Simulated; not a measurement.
**AlH4+ (singlet): correlated methods under varied settings at distance H2–H3 = 2.596 Å**

What do other methods and options give for AlH4+ (singlet) at this geometry, and how long do they take?

Method: the settings change from run to run; program: unnamed code, Gaussian basis.

52 further runs of the same task are left out: 33 for a known fault of the program, 1 for a mislabelled method, 13 that didn't finish, 5 set aside as unsound or not needed.

## (1) The geometry

The geometry derives from a PBE0/def2-TZVP stationary point (not a proven minimum). One bond is set to the value named and the two fragments are kept rigid.

5 atoms, charge 1, spin multiplicity 1.

Atoms are counted from 1 here; the program's logs count them from 0.

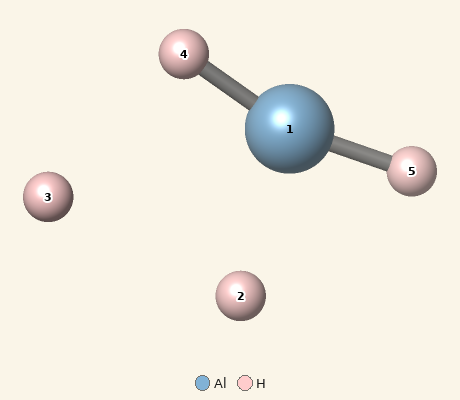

The structure; aluminium light blue, hydrogen pink; atoms are numbered from 1 in the order of the file.

## (2) NEVPT4(SD)(6,5)/6-31G*

File in.yaml:

```yaml
crystal:
  periodic: [false, false, false]
  atoms:
    - {symbol: Al, position_ang: [0.000000, -0.059359, -0.118619]}
    - {symbol: H, position_ang: [0.000001, -0.444152, 1.922431]}
    - {symbol: H, position_ang: [-0.000001, 2.151848, 1.922431]}
    - {symbol: H, position_ang: [-0.000001, 1.477576, -0.334770]}
    - {symbol: H, position_ang: [0.000001, -1.596294, -0.334771]}
basis:
  gaussian: {orbitals: "6-31G*"}
total_charge: 1
correlation: {method: fic_nevpt4_sd, electrons: valence, active_space: {window: {electrons: 6, orbitals: 5}}}
accuracy: high
scf: {lower_state_search: light}
```

Run with:

```bash
> dft run in.yaml --threads 1 --pin off --events-out ev --progress --plain --max-ram 2393MiB
```

Log:

```text
Functional definition: HF
  name "HF"
  cite "Fock, Z. Phys. 61, 126 (1930) doi:10.1007/BF01340294"
  parent pbe
  exchange = exact_x
  correlation = 0
541 factors; integrals over basis functions are off by at most 2.8e-9 eV
mean field evaluation 1: about -6628.8873 eV, gradient 9.8e0 eV
mean field evaluation 2: about -6628.8914 eV, gradient 9.8e0 eV
mean field evaluation 4: about -6630.1514 eV, gradient 1.2e0 eV
mean field evaluation 8: about -6630.1707 eV, gradient 7.2e-4 eV
mean field -6630.17071002 eV, -243.6542795020 hartree, gradient 2.2e-8 eV, S^2 0.000000; 0 other end points of the search recorded, 0 dependent functions left out; unrestricted orbitals would lower it
reference -6630.17071002 eV, -243.6542795020 hartree; 8, 8 occupied and 19, 19 virtual orbitals, 541 factors
state -6633.52241387 eV, -243.7774523468 hartree
state -6633.52241387 eV, -243.7774523468 hartree; corrected -6634.51388827 eV, -243.8138883591 hartree
state -6633.52033927 eV, -243.7773761064 hartree
state -6633.52033927 eV, -243.7773761064 hartree; corrected -6634.50931943 eV, -243.8137204572 hartree
state -6633.52241387 eV, -243.7774523468 hartree; corrected -6634.51388827 eV, -243.8138883591 hartree
Total energy: -6634.51388827 eV, -243.8138883591 hartree
```

Wall time 0.9 s (1 thread of Arm Neoverse V1, shared host).

From the report: 100 determinants; active occupations 2.00, 1.97, 1.32, 0.68, 0.03.

## (3) CASSCF(2,5)/cc-pVDZ

Edit in.yaml of step 2 so:

```diff
@@ -9,6 +9,4 @@
 basis:
-  gaussian: {orbitals: "6-31G*"}
+  gaussian: {orbitals: cc-pVDZ}
 total_charge: 1
-correlation: {method: fic_nevpt4_sd, electrons: valence, active_space: {window: {electrons: 6, orbitals: 5}}}
-accuracy: high
-scf: {lower_state_search: light}
+correlation: {active_space: {window: {electrons: 2, orbitals: 5}}}
```

Launched as before.

Log:

```text
Functional definition: HF
  name "HF"
  cite "Fock, Z. Phys. 61, 126 (1930) doi:10.1007/BF01340294"
  parent pbe
  exchange = exact_x
  correlation = 0
352 factors; integrals over basis functions are off by at most 1.5e-3 eV
mean field evaluation 1: about -6629.4839 eV, gradient 1.0e1 eV
mean field evaluation 2: about -6629.4846 eV, gradient 9.9e0 eV
mean field evaluation 4: about -6630.6508 eV, gradient 1.2e0 eV
mean field evaluation 8: about -6630.6708 eV, gradient 7.9e-4 eV
mean field evaluation 16: about -6629.6417 eV, gradient 5.9e0 eV
mean field -6630.67084240 eV, -243.6726590282 hartree, gradient 2.1e-6 eV, S^2 0.000000; 1 other end points of the search recorded, 0 dependent functions left out
reference -6630.67084240 eV, -243.6726590282 hartree; 8, 8 occupied and 30, 30 virtual orbitals, 352 factors
state -6633.62977403 eV, -243.7813977599 hartree
Total energy: -6633.62977403 eV, -243.7813977599 hartree
```

It took 1.8 s on 1 thread of Arm Neoverse V1, shared host.

From the report: 25 determinants; active occupations 1.33, 0.67, 0.00, 0.00, 0.00.

## (4) CCSD(T)/cc-pVDZ

Edit in.yaml of step 3 so:

```diff
@@ -11,2 +11,5 @@
 total_charge: 1
-correlation: {active_space: {window: {electrons: 2, orbitals: 5}}}
+magnetization: {spin_polarized: true, initial_magnetization: 0}
+hamiltonian: {xc: {name: PBE0}}
+correlation: {method: ccsd_t, electrons: outside_noble_gas}
+output: {forces: true}
```

The command is unchanged.

Log:

```text
Functional definition: PBE0
  name "PBE0"
  cite "Adamo & Barone, J. Chem. Phys. 110, 6158 (1999) doi:10.1063/1.478522"
  cite "Perdew, Burke & Ernzerhof, Phys. Rev. Lett. 77, 3865 (1996) doi:10.1103/PhysRevLett.77.3865"
  parent pbe
  parameter a = 0.25
  parameter kappa = 0.804
  parameter beta = 0.06672455060314922
  exchange = (1 - a)*pbe_x(kappa = kappa, mu = beta*pi^2/3) + a*exact_x
  correlation = pbe_c(beta = beta)
352 factors; integrals over basis functions are off by at most 1.5e-3 eV
mean field evaluation 1: about -6640.7304 eV, gradient 1.1e1 eV
mean field evaluation 2: about -6640.7273 eV, gradient 1.1e1 eV
mean field evaluation 4: about -6643.6556 eV, gradient 2.1e0 eV
mean field evaluation 8: about -6643.7163 eV, gradient 6.4e-1 eV
mean field evaluation 16: about -6643.7216 eV, gradient 5.7e-6 eV
mean field evaluation 32: about -6644.7785 eV, gradient 1.2e-1 eV
mean field evaluation 64: about -6625.8396 eV, gradient 1.5e1 eV
mean field -6644.77910909 eV, -244.1911282659 hartree, gradient 5.7e-6 eV, S^2 0.890936; 4 other end points of the search recorded, 0 dependent functions left out
5 core orbitals not correlated: weight in the atoms' cores, before any rotation towards them, 1.000 or more for the frozen orbitals, at most 0.000 for the correlated occupied ones
reference -6633.16685343 eV, -243.7643857415 hartree; 3, 3 occupied and 30, 30 virtual orbitals, 352 factors
second order -1.62261356 eV of doubles, -0.19747937 eV of singles
cycle   1  -2.16591848 eV  change   -3.5e-1 eV  update   5.0e-2
cycle   2  -2.31775970 eV  change   -1.5e-1 eV  update   2.1e-2
cycle   3  -2.32415276 eV  change   -6.4e-3 eV  update   7.8e-3
cycle   4  -2.32640370 eV  change   -2.3e-3 eV  update   4.5e-3
cycle   5  -2.32658966 eV  change   -1.9e-4 eV  update   3.2e-3
cycle   6  -2.32695672 eV  change   -3.7e-4 eV  update   3.0e-3
cycle   7  -2.32845265 eV  change   -1.5e-3 eV  update   2.9e-3
cycle   8  -2.33117898 eV  change   -2.7e-3 eV  update   2.8e-3
cycle   9  -2.33747686 eV  change   -6.3e-3 eV  update   2.5e-3
cycle  10  -2.34585266 eV  change   -8.4e-3 eV  update   1.8e-3
cycle  11  -2.34898446 eV  change   -3.1e-3 eV  update   1.0e-3
cycle  12  -2.35010745 eV  change   -1.1e-3 eV  update   5.1e-4
cycle  13  -2.35036611 eV  change   -2.6e-4 eV  update   2.2e-4
cycle  14  -2.35040219 eV  change   -3.6e-5 eV  update   9.3e-5
cycle  15  -2.35044601 eV  change   -4.4e-5 eV  update   4.5e-5
cycle  16  -2.35046813 eV  change   -2.2e-5 eV  update   1.8e-5
cycle  17  -2.35045873 eV  change    9.4e-6 eV  update   7.9e-6
cycle  18  -2.35045803 eV  change    7.0e-7 eV  update   3.9e-6
cycle  19  -2.35045935 eV  change   -1.3e-6 eV  update   2.4e-6
cycle  20  -2.35046038 eV  change   -1.0e-6 eV  update   1.4e-6
perturbative correction -0.04156851 eV, -0.0015276147 hartree
the calculation of the forces begins
Total energy: -6635.55888232 eV, -243.8522911819 hartree
Atom 0 at     0.000000    -0.059359    -0.118619 Å, force    -0.000000     0.299663    -0.078269 eV/Å
Atom 1 at     0.000001    -0.444152     1.922431 Å, force    -0.000000     0.318875     0.080316 eV/Å
Atom 2 at    -0.000001     2.151848     1.922431 Å, force     0.000000    -0.367880     0.168089 eV/Å
Atom 3 at    -0.000001     1.477576    -0.334770 Å, force    -0.000000    -0.053296    -0.210843 eV/Å
Atom 4 at     0.000001    -1.596294    -0.334771 Å, force     0.000000    -0.197363     0.040706 eV/Å
Dipole moment:     0.000000    -0.076376     0.155664 e Å
```

It took 5 s on 1 thread of Arm Neoverse V1, shared host.

From the report: ⟨S²⟩ of the determinant 0.891 (pure singlet: 0.00); correlation -2.3920 eV; T1 0.040; largest double amplitude 0.14. The determinant is far from a pure spin state, so its energy mixes those of several spin states (harmless only where they are near-degenerate, as at dissociation). The orbitals are Kohn-Sham ones, so correlation energy and T1 don't compare with those on Hartree-Fock orbitals.

## (5) NEVPT2(2,5)/cc-pVDZ

Edit in.yaml of step 4 so:

```diff
@@ -11,5 +11,2 @@
 total_charge: 1
-magnetization: {spin_polarized: true, initial_magnetization: 0}
-hamiltonian: {xc: {name: PBE0}}
-correlation: {method: ccsd_t, electrons: outside_noble_gas}
-output: {forces: true}
+correlation: {method: sc_nevpt2, electrons: all, active_space: {window: {electrons: 2, orbitals: 5}}}
```

The command is unchanged.

Log:

```text
Functional definition: HF
  name "HF"
  cite "Fock, Z. Phys. 61, 126 (1930) doi:10.1007/BF01340294"
  parent pbe
  exchange = exact_x
  correlation = 0
352 factors; integrals over basis functions are off by at most 1.5e-3 eV
mean field evaluation 1: about -6629.4839 eV, gradient 1.0e1 eV
mean field evaluation 2: about -6629.4846 eV, gradient 9.9e0 eV
mean field evaluation 4: about -6630.6508 eV, gradient 1.2e0 eV
mean field evaluation 8: about -6630.6708 eV, gradient 7.9e-4 eV
mean field evaluation 16: about -6629.6417 eV, gradient 5.9e0 eV
mean field -6630.67084240 eV, -243.6726590282 hartree, gradient 2.1e-6 eV, S^2 0.000000; 1 other end points of the search recorded, 0 dependent functions left out; unrestricted orbitals would lower it
reference -6630.67084240 eV, -243.6726590282 hartree; 8, 8 occupied and 30, 30 virtual orbitals, 352 factors
state -6633.62977386 eV, -243.7813977537 hartree
state -6633.62977386 eV, -243.7813977537 hartree; corrected -6635.15292303 eV, -243.8373724532 hartree
WARN: 1 active orbitals are nearly empty or full. The corrections depend on them more than the energy does, and are more stable in an active space without them
Total energy: -6635.15292303 eV, -243.8373724532 hartree
```

Wall time 1.9 s (1 thread of Arm Neoverse V1, shared host).

From the report: 17 determinants; active occupations 1.33, 0.67, 0.00, 0.00, 0.00. The report marks this result as in doubt.

## (6) CASSCF(2,4)/cc-pVDZ

Edit in.yaml of step 5 so:

```diff
@@ -11,2 +11,2 @@
 total_charge: 1
-correlation: {method: sc_nevpt2, electrons: all, active_space: {window: {electrons: 2, orbitals: 5}}}
+correlation: {active_space: {window: {electrons: 2, orbitals: 4}}}
```

Same command.

Log:

```text
Functional definition: HF
  name "HF"
  cite "Fock, Z. Phys. 61, 126 (1930) doi:10.1007/BF01340294"
  parent pbe
  exchange = exact_x
  correlation = 0
352 factors; integrals over basis functions are off by at most 1.5e-3 eV
mean field evaluation 1: about -6629.4839 eV, gradient 1.0e1 eV
mean field evaluation 2: about -6629.4846 eV, gradient 9.9e0 eV
mean field evaluation 4: about -6630.6508 eV, gradient 1.2e0 eV
mean field evaluation 8: about -6630.6708 eV, gradient 7.9e-4 eV
mean field evaluation 16: about -6629.6417 eV, gradient 5.9e0 eV
mean field -6630.67084240 eV, -243.6726590282 hartree, gradient 2.1e-6 eV, S^2 0.000000; 1 other end points of the search recorded, 0 dependent functions left out
reference -6630.67084240 eV, -243.6726590282 hartree; 8, 8 occupied and 30, 30 virtual orbitals, 352 factors
state -6633.62725018 eV, -243.7813050102 hartree
Total energy: -6633.62725018 eV, -243.7813050102 hartree
```

Wall time 1.1 s (1 thread of Arm Neoverse V1, shared host).

From the report: 16 determinants; active occupations 1.33, 0.67, 0.00, 0.00.

[end of part 1 of 2]
